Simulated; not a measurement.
**Ti2O: energy over the lattice constants a and c**

A grid of calculations on Ti₂O (P-3m1, No. 164; 3 atoms in the cell), to see where the energy is lowest and how it rises around there.

Program: an electronic-structure code. Level of theory: DFT PBE+U, scalar-relativistic, plane waves, PAW. These are calculated values, not measurements.

16 further runs of the same task are left out: 1 for a known fault of the program, 15 set aside as unsound or not needed. Runs told in other sessions of the task aren't counted.

## (1) The system as given

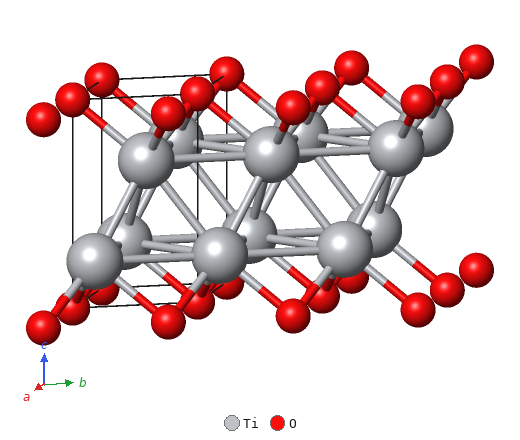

Start, viewed slightly off an axis; titanium light grey, oxygen red. 2×3×1 cells are drawn. Atoms on the faces are drawn again on the opposite ones.

As a file:

```xyz
3
Lattice="2.9194 0.0000 0.0000 -1.4597 2.5283 0.0000 0.0000 0.0000 4.7130" Properties=species:S:1:pos:R:3 pbc="T T T"
Ti    1.4597    0.8428    1.3137
Ti    0.0000    1.6855    3.3993
O     0.0000    0.0000    0.0000
```

Source of the structure: the Crystallography Open Database.

## (2) A loose first relaxation

Input file input.yaml:

```yaml
crystal:
  lattice:
    - [2.9193980238, 0.0, 0.0]
    - [-1.4596990119, 2.5282728524, 0.0]
    - [0.0, 0.0, 4.713]
  atoms:
    - { symbol: Ti, position: [0.6666666667, 0.3333333333, 0.27874] }
    - { symbol: Ti, position: [0.3333333333, 0.6666666667, 0.72126] }
    - { symbol: O, position: [0.0, 0.0, 0.0] }
basis:
  ecutwfc: 520.0
kpoints:
  mp_grid: { grid: [9, 9, 4] }
hamiltonian:
  xc: pbe
  pseudopotentials: { kind: paw, paw: { folder: soft_1 } }
  hubbard: { sites: [{ species: Ti, l: d, u_eff: 4.0 }] }
scf:
  occupations: { method: gaussian, width: 0.1 }
output:
  forces: true
  stress: true
  eigenvalues: true
relax:
  adjacent_minimum: "off"
  f_tol: 0.05
  max_steps: 80
  cell: { stress_tol: 0.5 }
```

Run with:

```bash
$ dft run input.yaml --threads 2 --pin off --max-ram 4096MiB --backend cpu --events-out ev --progress --plain --runs-dir out
```

Output:

```text
Warning: RAYON_NUM_THREADS=2 ignored (pool sized by the plan → 2); use --threads N
Ti: projections on atomic orbitals take those of the free atom [Ne] 3s2 3p6 3d2 4s2, of charge +0.00 (hamiltonian.pseudopotentials.projection_atoms); the dataset's partial waves leave at most 4.5e-7 of an orbital's norm unspanned inside its sphere
O: projections on atomic orbitals take those of the free atom [He] 2s2 2p4, of charge +0.00 (hamiltonian.pseudopotentials.projection_atoms); the dataset's partial waves leave at most 1.9e-8 of an orbital's norm unspanned inside its sphere
Engine: dft, aarch64-unknown-linux-gnu
Pseudopotentials: kind: paw
Pseudopotential: Ti, paw, valence charge 12, recommended cutoff 420 eV (normal), <dir>
Pseudopotential: O, paw, valence charge 6, recommended cutoff 420 eV (normal), <dir>
Functional definition: PBE
  parameter kappa = 0.804
  parameter beta = 0.06672455060314922
  exchange = pbe_x(kappa = kappa, mu = beta*pi^2/3)
  correlation = pbe_c(beta = beta)
Crystal: 3 atoms, lattice volume = 34.787 Å³
Basis set: ecut = 520 eV, 941 PW (Γ), exchange–correlation on 48×48×72 points (8 copies of the dense FFT grid, shifted against one another)
Bands: 19, of which v1, the nominal top of the filled ones, is band 15 counted from 1 (14 counted from 0)
Symmetry: 12 space group operations
Space group: P-3m1 (ITA 164), of the structure as read, at distance tolerance 3.3e-5 Å
k-points: 43 of 324
Non-local potential: Ti, projectors of the file, l = 0: 3, l = 1: 2, l = 2: 3, l = 3: 1
Non-local potential: O, projectors of the file, l = 0: 2, l = 1: 2, l = 2: 1
PAW form: soft (Blöchl's): semilocal exchange-correlation on the pseudo side does not see the compensation charge
PAW one-centre angular grid: Ti, 590 points (default); XC on 64 Gauss nodes
PAW one-centre angular grid: O, 110 points (default); XC on 64 Gauss nodes
Initial density: superposition of atomic densities (chi_scale 0.1, normalization cell, long waves of neutral atoms under a Hubbard term (reshape's long-wave potential 0.12 eV rms, cloud 2.26 Å wide))
Initial wavefunctions: pseudopotential atomic-orbital guess
Functional: x = pbe(κ = 0.804, μ = 0.2195149727645171), c = pbe(β = 0.06672455060314922)
SCF iter   1: F=—  HF=-5564.680569 eV  |F-HF|=—  |Δ(HF+E_count)|=         —  Δρ=1.49e-1  dr2=1.66e1  ethr=3.10e-3  ⟨swp⟩=3.9  Hψ=3142  notcnv=0
preconditioner: auto → none  [metal: Δε(μ)=0.018 eV  Ē_g=7.103 eV  σ=0.100 eV  W_gap=0.10  n_scr=8 (ndim 8)  ℏωp=23.6 eV  f_vac=0.000  D(μ)=0.90/eV (n_scr^D=2)  sad-step TF]
SCF iter   2: F=—  HF=-5562.593671 eV  |F-HF|=—  |Δ(HF+E_count)|=    2.09e0  Δρ=6.30e-2  dr2=3.97e0  ethr=3.10e-3  ⟨swp⟩=2.9  Hψ=1711  notcnv=0
SCF iter   3: F=—  HF=-5561.478846 eV  |F-HF|=—  |Δ(HF+E_count)|=    1.11e0  Δρ=2.98e-2  dr2=2.26e-1  ethr=3.10e-3  ⟨swp⟩=3.6  Hψ=2102  notcnv=0
SCF iter   4: F=—  HF=-5561.435998 eV  |F-HF|=—  |Δ(HF+E_count)|=   4.28e-2  Δρ=1.06e-2  dr2=2.41e-2  ethr=7.52e-4  ⟨swp⟩=2.7  Hψ=1806  notcnv=0
SCF iter   5: F=—  HF=-5561.450537 eV  |F-HF|=—  |Δ(HF+E_count)|=   1.45e-2  Δρ=3.78e-3  dr2=2.27e-3  ethr=8.05e-5  ⟨swp⟩=2.4  Hψ=1366  notcnv=0
SCF iter   6: F=—  HF=-5561.454729 eV  |F-HF|=—  |Δ(HF+E_count)|=   4.19e-3  Δρ=1.55e-3  dr2=5.79e-4  ethr=7.55e-6  ⟨swp⟩=2.0  Hψ=1405  notcnv=0
SCF iter   7: F=—  HF=-5561.455277 eV  |F-HF|=—  |Δ(HF+E_count)|=   5.48e-4  Δρ=4.01e-4  dr2=2.35e-5  ethr=1.93e-6  ⟨swp⟩=2.0  Hψ=1357  notcnv=0
SCF iter   8: F=—  HF=-5561.455338 eV  |F-HF|=—  |Δ(HF+E_count)|=   6.09e-5  Δρ=8.84e-5  dr2=1.48e-6  ethr=7.85e-8  ⟨swp⟩=3.0  Hψ=1616  notcnv=0
SCF iter   9: F=-5561.455341 eV  HF=-5561.455341 eV  |F-HF|=2.62e-8  |Δ(HF+E_count)|=   2.92e-6  Δρ=1.03e-5  dr2=3.11e-8  ethr=3.33e-10  ⟨swp⟩=5.5  Hψ=4552  notcnv=0
SCF 1 converged in 9 iterations: F = -5561.455341 eV  dr2 = 3.11e-8
relax step   1: F+E_penalty+E_count = -5561.45534077 eV  Δ(F+E_penalty+E_count) = +0.000e0 eV  max|allowed force component| = 8.936e-1 eV/Å  Δτ_max = 0.0000 Å  P = +17.418 GPa  Ω = 34.787 Å³  (9 SCF iters, dr2 threshold 1.00e-7 eV, accepted)
Crystal: 3 atoms, lattice volume = 38.550 Å³
Basis set: ecut = 520 eV, 1039 PW (Γ), exchange–correlation on 48×48×72 points (8 copies of the dense FFT grid, shifted against one another)
Initial density: handed on by an earlier stage of this run
Initial wavefunctions: those handed on with the density
iter 1 solved again at ethr=2.23e-3 eV; its pass at ethr=3.10e-3 eV (dr2=6.70e-1 eV) is discarded
SCF iter   1: F=—  HF=-5561.807428 eV  |F-HF|=—  |Δ(HF+E_count)|=         —  Δρ=2.30e-2  dr2=6.75e-1  ethr=2.23e-3  ⟨swp⟩=1.0  Hψ=5582  notcnv=0
preconditioner: auto → Kerker (q_TF=auto, 2.617 Å⁻¹)  [metal: Δε(μ)=0.055 eV  Ē_g=8.254 eV  σ=0.100 eV  W_gap=0.29  n_scr=10 (ndim 8)  ℏωp=22.4 eV  f_vac=0.000  D(μ)=1.63/eV (n_scr^D=22)]
SCF iter   2: F=—  HF=-5561.724986 eV  |F-HF|=—  |Δ(HF+E_count)|=   8.24e-2  Δρ=1.47e-2  dr2=3.12e-1  ethr=2.23e-3  ⟨swp⟩=1.8  Hψ=883  notcnv=0
SCF iter   3: F=—  HF=-5561.649176 eV  |F-HF|=—  |Δ(HF+E_count)|=   7.58e-2  Δρ=8.34e-3  dr2=4.84e-2  ethr=1.04e-3  ⟨swp⟩=2.1  Hψ=1440  notcnv=0
SCF iter   4: F=—  HF=-5561.638852 eV  |F-HF|=—  |Δ(HF+E_count)|=   1.03e-2  Δρ=3.07e-3  dr2=2.42e-3  ethr=1.61e-4  ⟨swp⟩=2.0  Hψ=1255  notcnv=0
SCF iter   5: F=—  HF=-5561.638975 eV  |F-HF|=—  |Δ(HF+E_count)|=   1.22e-4  Δρ=8.49e-4  dr2=2.59e-4  ethr=8.08e-6  ⟨swp⟩=2.6  Hψ=1507  notcnv=0
SCF iter   6: F=—  HF=-5561.638959 eV  |F-HF|=—  |Δ(HF+E_count)|=   1.51e-5  Δρ=2.38e-4  dr2=1.41e-5  ethr=8.62e-7  ⟨swp⟩=3.0  Hψ=1434  notcnv=0
SCF iter   7: F=—  HF=-5561.638973 eV  |F-HF|=—  |Δ(HF+E_count)|=   1.39e-5  Δρ=1.23e-4  dr2=3.19e-6  ethr=4.70e-8  ⟨swp⟩=2.3  Hψ=1119  notcnv=0
SCF iter   8: F=—  HF=-5561.638978 eV  |F-HF|=—  |Δ(HF+E_count)|=   4.55e-6  Δρ=5.53e-5  dr2=5.50e-7  ethr=1.06e-8  ⟨swp⟩=2.0  Hψ=1452  notcnv=0
SCF iter   9: F=-5561.638979 eV  HF=-5561.638979 eV  |F-HF|=9.54e-9  |Δ(HF+E_count)|=   8.02e-7  Δρ=1.43e-5  dr2=3.27e-8  ethr=1.00e-9  ⟨swp⟩=5.4  Hψ=3853  notcnv=0
SCF 2 converged in 9 iterations: F = -5561.638979 eV  dr2 = 3.27e-8
relax step   2: F+E_penalty+E_count = -5561.63897870 eV  Δ(F+E_penalty+E_count) = -1.836e-1 eV  max|allowed force component| = 3.570e-1 eV/Å  Δτ_max = 0.0773 Å  P = -1.892 GPa  Ω = 38.550 Å³  energy of the carried Pulay correction = -1.031e-3 eV  (9 SCF iters, dr2 threshold 3.00e-7 eV, accepted)
Crystal: 3 atoms, lattice volume = 38.076 Å³
iter 1 solved again at ethr=5.14e-5 eV; its pass at ethr=3.10e-3 eV (dr2=1.54e-2 eV) is discarded
SCF iter   1: F=—  HF=-5561.658472 eV  |F-HF|=—  |Δ(HF+E_count)|=         —  Δρ=4.22e-3  dr2=1.59e-2  ethr=5.14e-5  ⟨swp⟩=1.0  Hψ=5128  notcnv=0
preconditioner: auto → Kerker (q_TF=auto, 2.622 Å⁻¹)  [metal: Δε(μ)=0.042 eV  Ē_g=8.015 eV  σ=0.100 eV  W_gap=0.23  n_scr=10 (ndim 8)  ℏωp=22.5 eV  f_vac=0.000  D(μ)=1.72/eV (n_scr^D=22)]
SCF iter   2: F=—  HF=-5561.656765 eV  |F-HF|=—  |Δ(HF+E_count)|=   1.71e-3  Δρ=2.59e-3  dr2=7.18e-3  ethr=5.14e-5  ⟨swp⟩=1.1  Hψ=820  notcnv=0
SCF iter   3: F=—  HF=-5561.655283 eV  |F-HF|=—  |Δ(HF+E_count)|=   1.48e-3  Δρ=1.69e-3  dr2=1.79e-3  ethr=2.39e-5  ⟨swp⟩=2.0  Hψ=1001  notcnv=0
SCF iter   4: F=—  HF=-5561.654921 eV  |F-HF|=—  |Δ(HF+E_count)|=   3.61e-4  Δρ=5.67e-4  dr2=1.06e-4  ethr=5.97e-6  ⟨swp⟩=2.0  Hψ=1087  notcnv=0
SCF iter   5: F=—  HF=-5561.654922 eV  |F-HF|=—  |Δ(HF+E_count)|=   1.02e-6  Δρ=2.06e-4  dr2=1.58e-5  ethr=3.53e-7  ⟨swp⟩=2.4  Hψ=1161  notcnv=0
SCF iter   6: F=—  HF=-5561.654919 eV  |F-HF|=—  |Δ(HF+E_count)|=   3.27e-6  Δρ=4.81e-5  dr2=6.92e-7  ethr=5.28e-8  ⟨swp⟩=3.0  Hψ=1474  notcnv=0
SCF iter   7: F=-5561.654919 eV  HF=-5561.654919 eV  |F-HF|=3.29e-9  |Δ(HF+E_count)|=   3.68e-7  Δρ=2.12e-5  dr2=1.17e-7  ethr=1.00e-9  ⟨swp⟩=5.8  Hψ=3710  notcnv=0
SCF 3 converged in 7 iterations: F = -5561.654919 eV  dr2 = 1.17e-7
relax step   3: F+E_penalty+E_count = -5561.65491929 eV  Δ(F+E_penalty+E_count) = -1.594e-2 eV  max|allowed force component| = 1.473e-1 eV/Å  Δτ_max = 0.0157 Å  P = -0.306 GPa  Ω = 38.076 Å³  energy of the carried Pulay correction = -9.067e-4 eV  (7 SCF iters, dr2 threshold 3.00e-7 eV, accepted)
Crystal: 3 atoms, lattice volume = 38.068 Å³
iter 1 solved again at ethr=1.03e-5 eV; its pass at ethr=3.10e-3 eV (dr2=3.08e-3 eV) is discarded
SCF iter   1: F=—  HF=-5561.657120 eV  |F-HF|=—  |Δ(HF+E_count)|=         —  Δρ=1.97e-3  dr2=2.87e-3  ethr=1.03e-5  ⟨swp⟩=1.2  Hψ=4380  notcnv=0
preconditioner: auto → Kerker (q_TF=auto, 2.622 Å⁻¹)  [metal: Δε(μ)=0.029 eV  Ē_g=8.003 eV  σ=0.100 eV  W_gap=0.16  n_scr=10 (ndim 8)  ℏωp=22.5 eV  f_vac=0.000  D(μ)=1.71/eV (n_scr^D=22)]
SCF iter   2: F=—  HF=-5561.656841 eV  |F-HF|=—  |Δ(HF+E_count)|=   2.79e-4  Δρ=1.22e-3  dr2=1.35e-3  ethr=9.56e-6  ⟨swp⟩=1.0  Hψ=817  notcnv=0
SCF iter   3: F=—  HF=-5561.656578 eV  |F-HF|=—  |Δ(HF+E_count)|=   2.63e-4  Δρ=7.64e-4  dr2=3.37e-4  ethr=4.51e-6  ⟨swp⟩=2.1  Hψ=1080  notcnv=0
SCF iter   4: F=—  HF=-5561.656507 eV  |F-HF|=—  |Δ(HF+E_count)|=   7.08e-5  Δρ=2.47e-4  dr2=1.76e-5  ethr=1.12e-6  ⟨swp⟩=2.0  Hψ=1086  notcnv=0
SCF iter   5: F=—  HF=-5561.656500 eV  |F-HF|=—  |Δ(HF+E_count)|=   6.69e-6  Δρ=6.80e-5  dr2=1.20e-6  ethr=5.86e-8  ⟨swp⟩=2.1  Hψ=1035  notcnv=0
SCF iter   6: F=-5561.656501 eV  HF=-5561.656501 eV  |F-HF|=3.76e-8  |Δ(HF+E_count)|=   3.19e-7  Δρ=2.13e-5  dr2=9.14e-8  ethr=1.00e-9  ⟨swp⟩=5.7  Hψ=3869  notcnv=0
SCF 4 converged in 6 iterations: F = -5561.656501 eV  dr2 = 9.14e-8
relax step   4: F+E_penalty+E_count = -5561.65650083 eV  Δ(F+E_penalty+E_count) = -1.582e-3 eV  max|allowed force component| = 2.882e-2 eV/Å  Δτ_max = 0.0092 Å  P = -0.437 GPa  Ω = 38.068 Å³  energy of the carried Pulay correction = -9.044e-4 eV  (6 SCF iters, dr2 threshold 3.00e-7 eV, accepted)
Crystal: 3 atoms, lattice volume = 37.950 Å³
iter 1 solved again at ethr=1.74e-6 eV; its pass at ethr=3.10e-3 eV (dr2=5.23e-4 eV) is discarded
SCF iter   1: F=—  HF=-5561.656875 eV  |F-HF|=—  |Δ(HF+E_count)|=         —  Δρ=6.49e-4  dr2=4.82e-4  ethr=1.74e-6  ⟨swp⟩=1.1  Hψ=4397  notcnv=0
preconditioner: auto → Kerker (q_TF=auto, 2.623 Å⁻¹)  [metal: Δε(μ)=0.015 eV  Ē_g=8.021 eV  σ=0.100 eV  W_gap=0.08  n_scr=10 (ndim 8)  ℏωp=22.6 eV  f_vac=0.000  D(μ)=1.67/eV (n_scr^D=22)]
SCF iter   2: F=—  HF=-5561.656820 eV  |F-HF|=—  |Δ(HF+E_count)|=   5.55e-5  Δρ=4.18e-4  dr2=2.28e-4  ethr=1.61e-6  ⟨swp⟩=1.0  Hψ=817  notcnv=0
SCF iter   3: F=—  HF=-5561.656761 eV  |F-HF|=—  |Δ(HF+E_count)|=   5.82e-5  Δρ=2.37e-4  dr2=3.87e-5  ethr=7.61e-7  ⟨swp⟩=2.1  Hψ=974  notcnv=0
SCF iter   4: F=—  HF=-5561.656753 eV  |F-HF|=—  |Δ(HF+E_count)|=   8.41e-6  Δρ=9.31e-5  dr2=2.23e-6  ethr=1.29e-7  ⟨swp⟩=2.0  Hψ=1089  notcnv=0
SCF iter   5: F=-5561.656753 eV  HF=-5561.656753 eV  |F-HF|=1.99e-8  |Δ(HF+E_count)|=   3.27e-8  Δρ=2.75e-5  dr2=2.48e-7  ethr=1.00e-9  ⟨swp⟩=3.4  Hψ=3163  notcnv=0
SCF 5 converged in 5 iterations: F = -5561.656753 eV  dr2 = 2.48e-7
relax step   5: F+E_penalty+E_count = -5561.65675308 eV  Δ(F+E_penalty+E_count) = -2.523e-4 eV  max|allowed force component| = 1.385e-3 eV/Å  Δτ_max = 0.0022 Å  P = +0.044 GPa  Ω = 37.950 Å³  energy of the carried Pulay correction = -8.735e-4 eV  (5 SCF iters, dr2 threshold 3.00e-7 eV, accepted)
Basis set: ecut = 520 eV, 1039 PW (Γ), exchange–correlation on 48×48×80 points (8 copies of the dense FFT grid, shifted against one another)
Initial wavefunctions: pseudopotential atomic-orbital guess (no wavefunctions were taken with the density)
iter 1 solved again at ethr=1.23e-8 eV; its pass at ethr=3.10e-3 eV (dr2=3.68e-6 eV) is discarded
SCF iter   1: F=—  HF=-5561.657724 eV  |F-HF|=—  |Δ(HF+E_count)|=         —  Δρ=1.14e-4  dr2=6.00e-7  ethr=1.23e-8  ⟨swp⟩=3.0  Hψ=5340  notcnv=0
preconditioner: auto → Kerker (q_TF=auto, 2.623 Å⁻¹)  [metal: Δε(μ)=0.014 eV  Ē_g=8.027 eV  σ=0.100 eV  W_gap=0.08  n_scr=10 (ndim 8)  ℏωp=22.6 eV  f_vac=0.000  D(μ)=1.67/eV (n_scr^D=22)]
SCF iter   2: F=—  HF=-5561.657732 eV  |F-HF|=—  |Δ(HF+E_count)|=   7.75e-6  Δρ=6.20e-5  dr2=2.50e-7  ethr=2.00e-9  ⟨swp⟩=1.7  Hψ=990  notcnv=0
SCF iter   3: F=—  HF=-5561.657734 eV  |F-HF|=—  |Δ(HF+E_count)|=   2.04e-6  Δρ=6.44e-6  dr2=1.05e-8  ethr=8.34e-10  ⟨swp⟩=2.0  Hψ=1074  notcnv=0
SCF iter   4: F=-5561.657734 eV  HF=-5561.657734 eV  |F-HF|=2.55e-9  |Δ(HF+E_count)|=   9.09e-9  Δρ=3.61e-6  dr2=2.29e-9  ethr=1.00e-11  ⟨swp⟩=4.0  Hψ=2450  notcnv=0
SCF 6 converged in 4 iterations: F = -5561.657734 eV  dr2 = 2.29e-9
relax step   6: F+E_penalty+E_count = -5561.65773379 eV  Δ(F+E_penalty+E_count) = -9.807e-4 eV  max|allowed force component| = 7.326e-4 eV/Å  Δτ_max = 0.0000 Å  P = +0.054 GPa  Ω = 37.950 Å³  stress off target by 7.90e-2 GPa  SCF on the basis re-selected at this cell (its energy is not comparable with the rows above)  (4 SCF iters)
basis re-selected at this cell: Δ(F+E_penalty+E_count) = -9.807e-4 eV, ΔP = +0.010 GPa vs the last step (what re-selecting the basis moved, of the pressure what is left beyond the Pulay correction that the steps carried, after the strain that the cell walked since its last selection, with what the two solves' SCF thresholds leave and, on support functions, any second-order correction that the steps lacked; it is no measure of the basis error at this ecutwfc). The dense FFT grid was sized anew with the basis: this SCF ran on 24×24×40 points, the steps before it on 24×24×36, so part of this shift can come from that change (see relax.cell in the input reference). This SCF's stress stands 7.90e-2 GPa from its target on what of the cell is left free (relax.cell.stress_tol is 5.00e-1 GPa) and its largest allowed force component is 7.33e-4 eV/Å (relax.f_tol is 5.00e-2 eV/Å): within both
SCF converged after 4 iterations
Free energy (F): -5561.657734 eV
Harris-Foulkes:  -5561.657734 eV  (|F-HF|=2.55e-9)
Internal energy: -5561.649391 eV  (E = F + TS)
E sigma→0 (E₀):  -5561.653562 eV
Entropy (-TS):   -0.008343 eV (-2.781 meV/atom)
Fermi energy:    15.161166 eV
--- Per-component energies (eV) ---
  E_band       = -283.375222
  E_kinetic    = 728.369680
  E_local      = -1919.921244  (includes V_loc(G=0)·N_el)
  E_nonlocal   = 171.739610
  E_hartree    = 751.502150
  E_xc         = -304.732792
  E_vxc        = -383.485181  (∫ρ·V_xc dr)
  E_hubbard    = 7.909964  (on-site DFT+U / exact-exchange correction)
  E_vhub       = 4.694446  (the Hubbard potential's part of the band-sum identity)
  E_paw        = -2245.270071  (= ΣΔE_a)
  E_vpaw       = -387.777281  (= ΣTr[D̂ρ^β])
  E_aug_tail   = 0.000155  (compensation charges beyond the density's cutoff)
  E_ewald      = -2751.246843
  E_smearing   = -0.008343  (= −TS)
  E_closure    = -0.000000  (closes the sum)
  Σ components = -5561.657734   (vs F -5561.657734, Δ=0.00e0)
--- Forces (eV/Å), atoms counted from 1 ---
  atom   1  Ti     0.00000000    -0.00000000     0.00073258
  atom   2  Ti     0.00000000     0.00000000    -0.00073258
  atom   3  O      0.00000000    -0.00000000     0.00000000
  max |Σ_I F_I| component: 2.31e-18 eV/Å
--- Stress (GPa, compression-positive) ---
        0.078989       0.000000       0.000000
        0.000000       0.078989       0.000000
        0.000000       0.000000       0.003703
  P = ⅓ Tr σ = 0.0539 GPa (0.539 kbar)
--- Band table (eV; the first three rows and the last of 43) ---
  k-point 0: bands = ["-43.0661", "-42.9563", "-19.5834", "-19.0990", "-19.0990", "-19.0267", "-19.0267", "-18.9772", "-6.0653", "7.3897", "9.1616", "9.1616", "10.7249", "14.6606", "15.0256", "15.6844", "15.6844", "16.2294", "16.2294"]
  k-point 1: bands = ["-43.0541", "-42.9704", "-19.5001", "-19.0927", "-19.0927", "-19.0673", "-19.0330", "-19.0330", "-6.0425", "7.1100", "9.1355", "9.1355", "11.4763", "14.0345", "15.5199", "15.5199", "15.5817", "16.4361", "16.4361"]
  k-point 2: bands = ["-43.0353", "-42.9914", "-19.3302", "-19.2438", "-19.0846", "-19.0846", "-19.0410", "-19.0410", "-6.0195", "6.8807", "9.1099", "9.1099", "12.7156", "13.1566", "15.3659", "15.3659", "15.9502", "16.9071", "16.9071"]
  k-point 42: bands = ["-42.9440", "-42.9440", "-19.4347", "-19.4347", "-19.3743", "-19.3508", "-19.0739", "-19.0739", "-5.4695", "7.5555", "7.5555", "8.2350", "14.1422", "14.3081", "14.3081", "16.1907", "16.1907", "16.5558", "17.6837"]
Occupation matrices written to <dir>
--- Relaxed structure (5 steps of the walk, 5 accepted, 1 SCFs on fresh bases) ---
  F+E_penalty+E_count = -5561.65773379 eV   max|allowed force component| = 7.326e-4 eV/Å   (the final SCF, on the basis selected at the relaxed cell)
  cell:  # Å, volume = 37.9501 Å³
    - [2.9975021811057903, -3.660056863696225e-33, 2.3045750277494538e-17]
    - [-1.4987510905528951, 2.595913036736878, -1.1522875138747269e-17]
    - [3.7204457964175276e-17, 7.298982731758381e-34, 4.8771226978884785]
  atoms:
    - { symbol: Ti, position: [0.6666666666666666, 0.3333333333333333, 0.26808541668550084] }
    - { symbol: Ti, position: [0.3333333333333333, 0.6666666666666666, 0.7319145833144994] }
    - { symbol: O, position: [3.1205176743158407e-34, -1.015676211566521e-34, 0.0] }
```

Wall time 19 s (2 threads of Arm Neoverse N1, shared host); peak memory 0.36 GiB.

Relaxation path:

| step | energy from step 1 (eV/cell) | largest force component (eV/Å) | pressure (GPa) | volume (Å³) |
| --- | --- | --- | --- | --- |
| 1 | 0.0000 | 0.8936 | 17.42 | 34.79 |
| 2 | -0.1836 | 0.3570 | -1.89 | 38.55 |
| 3 | -0.1996 | 0.1473 | -0.31 | 38.08 |
| 4 | -0.2012 | 0.0288 | -0.44 | 38.07 |
| 5 | -0.2014 | 0.0014 | 0.04 | 37.95 |
| 6 | -0.2024 | 0.0007 | 0.05 | 37.95 |

Step 1 is the start. Step 6 repeats the geometry before it on a plane-wave basis chosen anew for that cell, so its energy need not be comparable with the rows above.

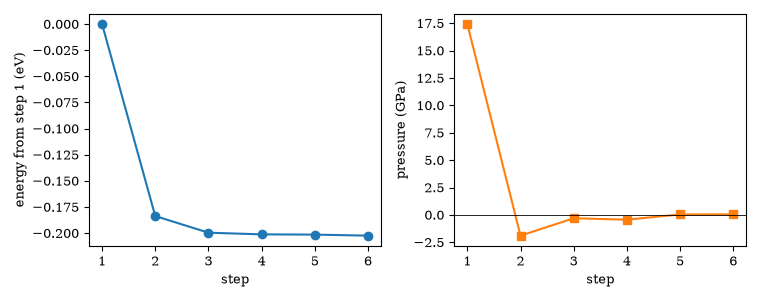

Energy and pressure along the relaxation.

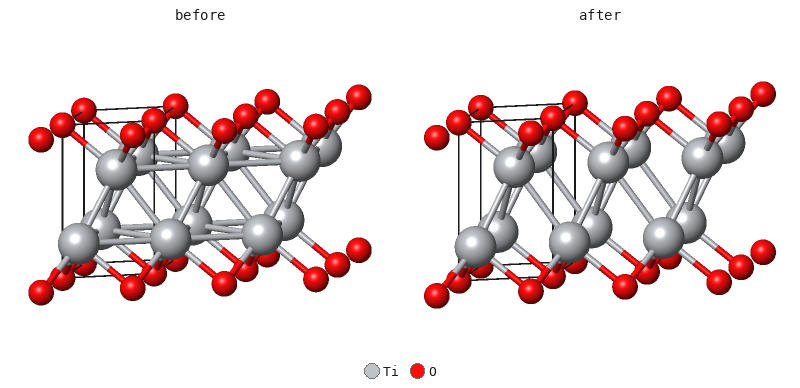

Before and after, at one scale.

|  | before | after | change |
| --- | --- | --- | --- |
| a (Å) | 2.919 | 2.998 | +2.7 % |
| b (Å) | 2.919 | 2.998 | +2.7 % |
| c (Å) | 4.713 | 4.877 | +3.5 % |
| volume (Å³/atom) | 11.60 | 12.65 | +9.1 % |
| shortest distance (Å) | 2.137 | 2.169 | +1.5 % |
| space group (0.01 Å) | P-3m1 | P-3m1 | same |

Forces and stress were held to the start's 12 operations: a distortion of lower symmetry was not tested.

(Part 1 of 3 ends here.)
